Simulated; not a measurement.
**Geometry relaxation of WSe2 (part 1 of 3)**

System: WSe2 (slab, 6 atoms in the cell).
Method: DFT PBE+D3(BJ), scalar-relativistic, plane waves, PAW, PAW set soft_1, no spin polarisation.

The structure derives from an entry of the Crystallography Open Database. The input holds or restrains some coordinates. Forces given for the steps count only the free coordinates.

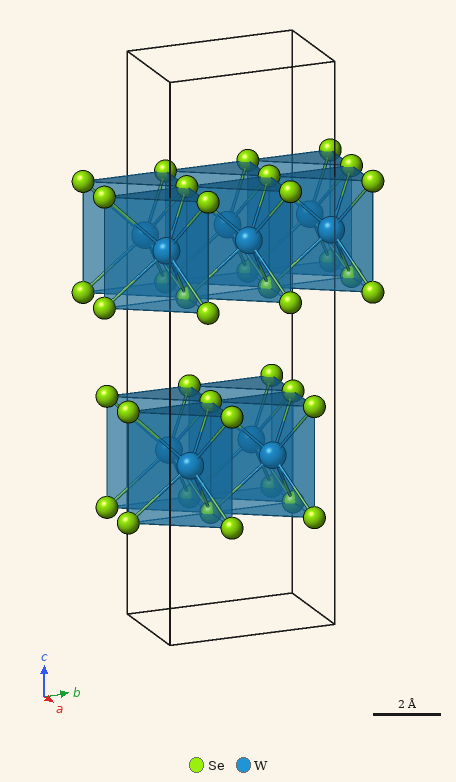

Fig. 1: The starting structure (polyhedral view of the 2 × 2 repeat of the cell, with the vacuum cut short, seen slightly off an axis; polyhedra are completed across the faces of the cell). An atom can appear more than once, as a periodic image.

## Input file
```yaml
crystal:
  lattice:
    - [3.2854926209, 0.0, 0.0]
    - [-1.6427463104, 2.8453200736, 0.0]
    - [0.0, 0.0, 24.2386466044]
  atoms:
    - { symbol: Se, position: [0.3333333333, 0.6666666667, 0.18565393] }
    - { symbol: W, position: [0.6666666667, 0.3333333333, 0.2551445255] }
    - { symbol: Se, position: [0.3333333333, 0.6666666667, 0.3245712151] }
    - { symbol: Se, position: [0.5, 1.3333333333, 0.4621599169] }
    - { symbol: W, position: [0.8333333333, 1.0, 0.5315843959] }
    - { symbol: Se, position: [0.5, 1.3333333333, 0.6010730548] }
basis:
  ecutwfc: 420
kpoints:
  mp_grid: { grid: [9, 9, 1] }
hamiltonian:
  xc: pbe
  pseudopotentials: { kind: paw, paw: { folder: soft_1 } }
  dispersion: d3bj
scf:
  occupations: { method: gaussian, width: 0.05 }
output:
  forces: true
  eigenvalues: true
relax:
  adjacent_minimum: "off"
  f_tol: 0.003
  max_steps: 20
  constraints: [{ site: 0 }, { sites: [1, 2, 3, 4, 5], fix: xy }]
efield:
  axis: 3
  dipole_correction: true
  ramp_width: 0.04
```

Run as:
```bash
dft run input.yaml --threads 2 --pin off --max-ram 6144MiB --backend cpu --events-out ev --progress --plain --runs-dir out
```

## The program's output
```
Engine: dft, x86_64-unknown-linux-gnu
Pseudopotentials: kind: paw
Pseudopotential: Se, paw, valence charge 16, recommended cutoff 420 eV (normal), [file]
Pseudopotential: W, paw, valence charge 14, recommended cutoff 420 eV (normal), [file]
Functional definition: PBE
  parameter kappa = 0.804
  parameter beta = 0.06672455060314922
  exchange = pbe_x(kappa = kappa, mu = beta*pi^2/3)
  correlation = pbe_c(beta = beta)
Crystal: 6 atoms, lattice volume = 226.590 Å³
Basis set: ecut = 420 eV, 4497 PW (Γ), exchange–correlation on 48×48×360 points (8 copies of the dense FFT grid, shifted against one another)
Bands: 56, of which v1, the nominal top of the filled ones, is band 46 counted from 1 (45 counted from 0)
Symmetry: 1 space group operations
Space group: P1 (ITA 1), of the structure as read, at distance tolerance 6.1e-5 Å
k-points: 41 of 81 (time reversal used)
Non-local potential: Se, projectors of the file, l = 0: 2, l = 1: 2, l = 2: 3, l = 3: 1
Non-local potential: W, projectors of the file, l = 0: 3, l = 1: 2, l = 2: 2, l = 3: 1
PAW form: soft (Blöchl's): semilocal exchange-correlation on the pseudo side does not see the compensation charge
PAW one-centre angular grid: Se, 590 points (default); XC on 64 Gauss nodes
PAW one-centre angular grid: W, 590 points (default); XC on 64 Gauss nodes
Initial density: superposition of atomic densities (neutral atoms: chi_scale 0, normalization atom)
Initial wavefunctions: pseudopotential atomic-orbital guess
Functional: x = pbe(κ = 0.804, μ = 0.2195149727645171), c = pbe(β = 0.06672455060314922)
iter 1 solved again at ethr=2.26e-3 eV; its pass at ethr=3.10e-3 eV (dr2=2.08e0 eV) is discarded
SCF iter   1: F=—  HF=-42654.426876 eV  |F-HF|=—  |Δ(HF+E_count)|=         —  Δρ=2.50e-2  dr2=2.12e0  ethr=2.26e-3  p=0.000 e·Å  D=1.34e-7 V/Å  ΔV_dip=-0.00 eV  dr2_dipole=8.29e-6  V_vac-E_F(+/−)=5.58/5.58 eV  ⟨swp⟩=1.0  Hψ=12345  notcnv=0
efield: sawtooth ramp at fractional position 0.8734 (placed from the atoms, in the widest stretch of the axis that holds none; the zero of the levels goes with the place), width 0.0400; the density the first Hamiltonian is built on has a dipole p = 0.000 e·Å; the dipole correction subtracts the counter field D = 1.34e-7 V/Å, which shifts the + side's vacuum level by -0.00 eV against the − side's; the planar-averaged density in the ramp window peaks in size at 5.0e-6 e/Å³
preconditioner: auto → Resta (q_TF=auto, 2.348 Å⁻¹)  ε∞=3.7  [insulator: Δε(μ)=1.507 eV  Ē_g=9.058 eV  σ=0.050 eV  W_gap=1.00  n_scr=60 (ndim 8)  ℏωp=14.8 eV  f_vac=0.453  D(μ)=0.00/eV (n_scr^D=0)  ε∞_Penn≈3.7  vacuum switching on, ρ_ref=6.0e-3 e/Å³]
SCF iter   2: F=—  HF=-42653.974626 eV  |F-HF|=—  |Δ(HF+E_count)|=   4.52e-1  Δρ=1.36e-2  dr2=4.87e-1  ethr=2.26e-3  p=-0.001 e·Å  D=-4.98e-4 V/Å  ΔV_dip=0.01 eV  dr2_dipole=1.79e-7  V_vac-E_F(+/−)=4.99/4.98 eV  ⟨swp⟩=2.8  Hψ=3859  notcnv=0  defer=18
SCF iter   3: F=—  HF=-42653.854789 eV  |F-HF|=—  |Δ(HF+E_count)|=   1.20e-1  Δρ=2.21e-3  dr2=2.80e-2  ethr=5.30e-4  p=-0.001 e·Å  D=-4.92e-4 V/Å  ΔV_dip=0.01 eV  dr2_dipole=2.16e-5  V_vac-E_F(+/−)=4.53/4.52 eV  ⟨swp⟩=3.3  Hψ=3736  notcnv=0  defer=28
SCF iter   4: F=—  HF=-42653.854372 eV  |F-HF|=—  |Δ(HF+E_count)|=   4.16e-4  Δρ=1.57e-3  dr2=1.82e-2  ethr=3.05e-5  p=-0.002 e·Å  D=-1.63e-3 V/Å  ΔV_dip=0.04 eV  dr2_dipole=4.02e-5  V_vac-E_F(+/−)=4.32/4.28 eV  ⟨swp⟩=3.6  Hψ=4743  notcnv=0  defer=43
SCF iter   5: F=—  HF=-42653.853086 eV  |F-HF|=—  |Δ(HF+E_count)|=   1.29e-3  Δρ=4.54e-4  dr2=1.08e-3  ethr=1.98e-5  p=-0.001 e·Å  D=-8.39e-4 V/Å  ΔV_dip=0.02 eV  dr2_dipole=4.80e-6  V_vac-E_F(+/−)=4.34/4.32 eV  ⟨swp⟩=1.8  Hψ=2791  notcnv=0  defer=55
SCF iter   6: F=—  HF=-42653.853299 eV  |F-HF|=—  |Δ(HF+E_count)|=   2.12e-4  Δρ=2.62e-4  dr2=5.42e-4  ethr=1.17e-6  p=-0.002 e·Å  D=-1.23e-3 V/Å  ΔV_dip=0.03 eV  dr2_dipole=2.86e-6  V_vac-E_F(+/−)=4.32/4.29 eV  ⟨swp⟩=2.1  Hψ=3865  notcnv=0  defer=55
SCF iter   7: F=—  HF=-42653.853372 eV  |F-HF|=—  |Δ(HF+E_count)|=   7.30e-5  Δρ=1.39e-4  dr2=1.44e-4  ethr=5.90e-7  p=-0.001 e·Å  D=-9.70e-4 V/Å  ΔV_dip=0.02 eV  dr2_dipole=1.15e-6  V_vac-E_F(+/−)=4.30/4.28 eV  ⟨swp⟩=2.8  Hψ=3868  notcnv=0  defer=55
SCF iter   8: F=—  HF=-42653.853279 eV  |F-HF|=—  |Δ(HF+E_count)|=   9.28e-5  Δρ=5.68e-5  dr2=2.17e-5  ethr=1.57e-7  p=-0.001 e·Å  D=-1.06e-3 V/Å  ΔV_dip=0.03 eV  dr2_dipole=2.39e-8  V_vac-E_F(+/−)=4.30/4.27 eV  ⟨swp⟩=2.4  Hψ=3358  notcnv=0  defer=55
SCF iter   9: F=—  HF=-42653.853282 eV  |F-HF|=—  |Δ(HF+E_count)|=   2.80e-6  Δρ=1.49e-5  dr2=2.55e-6  ethr=2.36e-8  p=-0.001 e·Å  D=-9.67e-4 V/Å  ΔV_dip=0.02 eV  dr2_dipole=1.17e-6  V_vac-E_F(+/−)=4.29/4.27 eV  ⟨swp⟩=2.7  Hψ=4040  notcnv=0  defer=55
SCF iter  10: F=—  HF=-42653.853282 eV  |F-HF|=—  |Δ(HF+E_count)|=   1.88e-7  Δρ=8.31e-6  dr2=1.00e-6  ethr=2.77e-9  p=-0.001 e·Å  D=-1.14e-3 V/Å  ΔV_dip=0.03 eV  dr2_dipole=5.34e-7  V_vac-E_F(+/−)=4.29/4.26 eV  ⟨swp⟩=2.0  Hψ=2736  notcnv=0  defer=55
iter 11 did not close the SCF: its close was put off until two iterations running show no level that it waits for move by more than its bar (scf_convergence_deferred on its scf_iter line)
SCF iter  11: F=-42653.853282 eV  HF=-42653.853282 eV  |F-HF|=1.00e-7  |Δ(HF+E_count)|=   2.73e-8  Δρ=3.13e-6  dr2=1.05e-7  ethr=2.45e-10  p=-0.001 e·Å  D=-1.09e-3 V/Å  ΔV_dip=0.03 eV  dr2_dipole=5.11e-8  V_vac-E_F(+/−)=4.29/4.26 eV  ⟨swp⟩=10.9  Hψ=10582  notcnv=0
iter 12 did not close the SCF: its close was put off until two iterations running show no level that it waits for move by more than its bar (scf_convergence_deferred on its scf_iter line)
SCF iter  12: F=-42653.853282 eV  HF=-42653.853282 eV  |F-HF|=2.80e-9  |Δ(HF+E_count)|=   2.73e-8  Δρ=7.11e-7  dr2=4.61e-9  ethr=1.14e-10  p=-0.001 e·Å  D=-1.07e-3 V/Å  ΔV_dip=0.03 eV  dr2_dipole=2.17e-9  V_vac-E_F(+/−)=4.29/4.26 eV  ⟨swp⟩=4.2  Hψ=7753  notcnv=0
SCF iter  13: F=-42653.853282 eV  HF=-42653.853282 eV  |F-HF|=1.60e-10  |Δ(HF+E_count)|=   2.65e-9  Δρ=2.20e-7  dr2=2.74e-10  ethr=5.01e-12  p=-0.001 e·Å  D=-1.07e-3 V/Å  ΔV_dip=0.03 eV  dr2_dipole=3.38e-11  V_vac-E_F(+/−)=4.29/4.26 eV  ⟨swp⟩=1.8  Hψ=6669  notcnv=0
SCF 1 converged in 13 iterations: F = -42653.853282 eV  dr2 = 2.74e-10
  greatest PAW one-centre occupation: 1.000 electrons in one spin orbital (limit 2), on the Se atom at site 2 (counted from 0), in its partial waves of l = 2
relax step   1: F+E_penalty+E_count = -42653.85328175 eV  Δ(F+E_penalty+E_count) = +0.000e0 eV  max|allowed force component| = 6.192e-2 eV/Å  Δτ_max = 0.0000 Å  (13 SCF iters, dr2 threshold 2.25e-7 eV, accepted)
Initial density: handed on by an earlier stage of this run
Initial wavefunctions: those handed on with the density
iter 1 solved again at ethr=1.64e-4 eV; its pass at ethr=3.10e-3 eV (dr2=1.51e-1 eV) is discarded
SCF iter   1: F=—  HF=-42653.878438 eV  |F-HF|=—  |Δ(HF+E_count)|=         —  Δρ=9.03e-3  dr2=1.53e-1  ethr=1.64e-4  p=-0.001 e·Å  D=-1.06e-3 V/Å  ΔV_dip=0.03 eV  dr2_dipole=7.62e-3  V_vac-E_F(+/−)=4.28/4.25 eV  ⟨swp⟩=1.5  Hψ=8533  notcnv=0  defer=111
efield: sawtooth ramp at fractional position 0.8734 (handed on by an earlier solve), width 0.0400; the density the first Hamiltonian is built on has a dipole p = -0.001 e·Å; the dipole correction subtracts the counter field D = -1.06e-3 V/Å, which shifts the + side's vacuum level by +0.03 eV against the − side's; the planar-averaged density in the ramp window peaks in size at 1.2e-5 e/Å³
preconditioner: auto → Resta (q_TF=auto, 2.348 Å⁻¹)  ε∞=3.8  [insulator: Δε(μ)=1.436 eV  Ē_g=8.835 eV  σ=0.050 eV  W_gap=1.00  n_scr=60 (ndim 8)  ℏωp=14.8 eV  f_vac=0.468  D(μ)=0.00/eV (n_scr^D=0)  ε∞_Penn≈3.8  vacuum switching on, ρ_ref=5.7e-3 e/Å³]
SCF iter   2: F=—  HF=-42653.863436 eV  |F-HF|=—  |Δ(HF+E_count)|=   1.50e-2  Δρ=4.45e-3  dr2=5.02e-2  ethr=1.64e-4  p=0.016 e·Å  D=1.29e-2 V/Å  ΔV_dip=-0.31 eV  dr2_dipole=8.67e-3  V_vac-E_F(+/−)=4.00/4.31 eV  ⟨swp⟩=2.7  Hψ=2901  notcnv=0  defer=111
SCF iter   3: F=—  HF=-42653.861751 eV  |F-HF|=—  |Δ(HF+E_count)|=   1.69e-3  Δρ=2.75e-3  dr2=3.77e-2  ethr=5.46e-5  p=-0.007 e·Å  D=-5.35e-3 V/Å  ΔV_dip=0.13 eV  dr2_dipole=6.57e-3  V_vac-E_F(+/−)=4.34/4.21 eV  ⟨swp⟩=2.6  Hψ=3368  notcnv=0  defer=111
SCF iter   4: F=—  HF=-42653.858886 eV  |F-HF|=—  |Δ(HF+E_count)|=   2.87e-3  Δρ=5.85e-4  dr2=5.66e-4  ethr=4.10e-5  p=0.001 e·Å  D=9.43e-4 V/Å  ΔV_dip=-0.02 eV  dr2_dipole=1.21e-4  V_vac-E_F(+/−)=4.22/4.25 eV  ⟨swp⟩=2.0  Hψ=2767  notcnv=0  defer=111
SCF iter   5: F=—  HF=-42653.858972 eV  |F-HF|=—  |Δ(HF+E_count)|=   8.67e-5  Δρ=2.63e-4  dr2=6.71e-4  ethr=6.15e-7  p=-0.002 e·Å  D=-1.67e-3 V/Å  ΔV_dip=0.04 eV  dr2_dipole=1.03e-4  V_vac-E_F(+/−)=4.26/4.22 eV  ⟨swp⟩=2.9  Hψ=4311  notcnv=0  defer=111
SCF iter   6: F=—  HF=-42653.858914 eV  |F-HF|=—  |Δ(HF+E_count)|=   5.88e-5  Δρ=6.37e-5  dr2=3.12e-5  ethr=6.15e-7  p=-0.001 e·Å  D=-1.05e-3 V/Å  ΔV_dip=0.03 eV  dr2_dipole=4.40e-6  V_vac-E_F(+/−)=4.27/4.24 eV  ⟨swp⟩=2.0  Hψ=2512  notcnv=0  defer=111
SCF iter   7: F=—  HF=-42653.858823 eV  |F-HF|=—  |Δ(HF+E_count)|=   9.06e-5  Δρ=4.22e-5  dr2=1.21e-5  ethr=3.39e-8  p=-0.002 e·Å  D=-1.45e-3 V/Å  ΔV_dip=0.04 eV  dr2_dipole=1.06e-7  V_vac-E_F(+/−)=4.27/4.23 eV  ⟨swp⟩=2.0  Hψ=3792  notcnv=0  defer=111
SCF iter   8: F=—  HF=-42653.858824 eV  |F-HF|=—  |Δ(HF+E_count)|=   6.11e-7  Δρ=1.93e-5  dr2=1.70e-6  ethr=1.32e-8  p=-0.002 e·Å  D=-1.52e-3 V/Å  ΔV_dip=0.04 eV  dr2_dipole=1.00e-7  V_vac-E_F(+/−)=4.27/4.24 eV  ⟨swp⟩=2.0  Hψ=3707  notcnv=0  defer=111
SCF iter   9: F=—  HF=-42653.858824 eV  |F-HF|=—  |Δ(HF+E_count)|=   1.65e-7  Δρ=7.11e-6  dr2=2.44e-7  ethr=1.85e-9  p=-0.002 e·Å  D=-1.60e-3 V/Å  ΔV_dip=0.04 eV  dr2_dipole=5.63e-9  V_vac-E_F(+/−)=4.27/4.24 eV  ⟨swp⟩=2.0  Hψ=3915  notcnv=0  defer=111
SCF iter  10: F=-42653.858824 eV  HF=-42653.858824 eV  |F-HF|=2.20e-9  |Δ(HF+E_count)|=   7.61e-8  Δρ=1.99e-6  dr2=2.24e-8  ethr=2.61e-10  p=-0.002 e·Å  D=-1.64e-3 V/Å  ΔV_dip=0.04 eV  dr2_dipole=1.50e-10  V_vac-E_F(+/−)=4.28/4.24 eV  ⟨swp⟩=12.6  Hψ=10034  notcnv=0
SCF 2 converged in 10 iterations: F = -42653.858824 eV  dr2 = 2.24e-8
relax step   2: F+E_penalty+E_count = -42653.85882362 eV  Δ(F+E_penalty+E_count) = -5.542e-3 eV  max|allowed force component| = 1.532e-1 eV/Å  Δτ_max = 0.1923 Å  (10 SCF iters, dr2 threshold 2.40e-7 eV, accepted)
SCF iter   1: F=—  HF=-42653.860978 eV  |F-HF|=—  |Δ(HF+E_count)|=         —  Δρ=1.15e-3  dr2=2.59e-3  ethr=2.55e-5  p=-0.002 e·Å  D=-1.64e-3 V/Å  ΔV_dip=0.04 eV  dr2_dipole=3.69e-5  V_vac-E_F(+/−)=4.27/4.23 eV  ⟨swp⟩=2.9  Hψ=4343  notcnv=0  defer=111
efield: sawtooth ramp at fractional position 0.8734 (handed on by an earlier solve), width 0.0400; the density the first Hamiltonian is built on has a dipole p = -0.002 e·Å; the dipole correction subtracts the counter field D = -1.64e-3 V/Å, which shifts the + side's vacuum level by +0.04 eV against the − side's; the planar-averaged density in the ramp window peaks in size at 1.5e-5 e/Å³
preconditioner: auto → Resta (q_TF=auto, 2.348 Å⁻¹)  ε∞=3.8  [insulator: Δε(μ)=1.453 eV  Ē_g=8.844 eV  σ=0.050 eV  W_gap=1.00  n_scr=60 (ndim 8)  ℏωp=14.8 eV  f_vac=0.467  D(μ)=0.00/eV (n_scr^D=0)  ε∞_Penn≈3.8  vacuum switching on, ρ_ref=5.7e-3 e/Å³]
SCF iter   2: F=—  HF=-42653.860677 eV  |F-HF|=—  |Δ(HF+E_count)|=   3.01e-4  Δρ=5.64e-4  dr2=7.65e-4  ethr=2.81e-6  p=-0.003 e·Å  D=-2.62e-3 V/Å  ΔV_dip=0.06 eV  dr2_dipole=3.65e-5  V_vac-E_F(+/−)=4.30/4.23 eV  ⟨swp⟩=2.0  Hψ=2971  notcnv=0  defer=111
SCF iter   3: F=—  HF=-42653.860542 eV  |F-HF|=—  |Δ(HF+E_count)|=   1.35e-4  Δρ=3.41e-4  dr2=3.76e-4  ethr=8.31e-7  p=-0.002 e·Å  D=-1.51e-3 V/Å  ΔV_dip=0.04 eV  dr2_dipole=1.50e-5  V_vac-E_F(+/−)=4.27/4.23 eV  ⟨swp⟩=2.0  Hψ=2861  notcnv=0  defer=111
SCF iter   4: F=—  HF=-42653.860525 eV  |F-HF|=—  |Δ(HF+E_count)|=   1.72e-5  Δρ=7.48e-5  dr2=2.51e-5  ethr=4.09e-7  p=-0.002 e·Å  D=-1.81e-3 V/Å  ΔV_dip=0.04 eV  dr2_dipole=2.73e-6  V_vac-E_F(+/−)=4.28/4.24 eV  ⟨swp⟩=2.0  Hψ=2518  notcnv=0  defer=111
SCF iter   5: F=—  HF=-42653.860524 eV  |F-HF|=—  |Δ(HF+E_count)|=   6.48e-7  Δρ=4.16e-5  dr2=7.57e-6  ethr=2.73e-8  p=-0.002 e·Å  D=-1.56e-3 V/Å  ΔV_dip=0.04 eV  dr2_dipole=3.79e-7  V_vac-E_F(+/−)=4.27/4.24 eV  ⟨swp⟩=2.1  Hψ=2876  notcnv=0  defer=111
SCF iter   6: F=-42653.860523 eV  HF=-42653.860524 eV  |F-HF|=4.79e-7  |Δ(HF+E_count)|=   3.86e-7  Δρ=1.33e-5  dr2=7.43e-7  ethr=1.60e-9  p=-0.002 e·Å  D=-1.59e-3 V/Å  ΔV_dip=0.04 eV  dr2_dipole=9.10e-8  V_vac-E_F(+/−)=4.27/4.24 eV  ⟨swp⟩=10.6  Hψ=10881  notcnv=0
SCF 3 converged in 6 iterations: F = -42653.860523 eV  dr2 = 7.43e-7
relax step   3: F+E_penalty+E_count = -42653.86052304 eV  Δ(F+E_penalty+E_count) = -1.699e-3 eV  max|allowed force component| = 1.224e-2 eV/Å  Δτ_max = 0.0248 Å  (6 SCF iters, dr2 threshold 1.47e-6 eV, accepted)
```
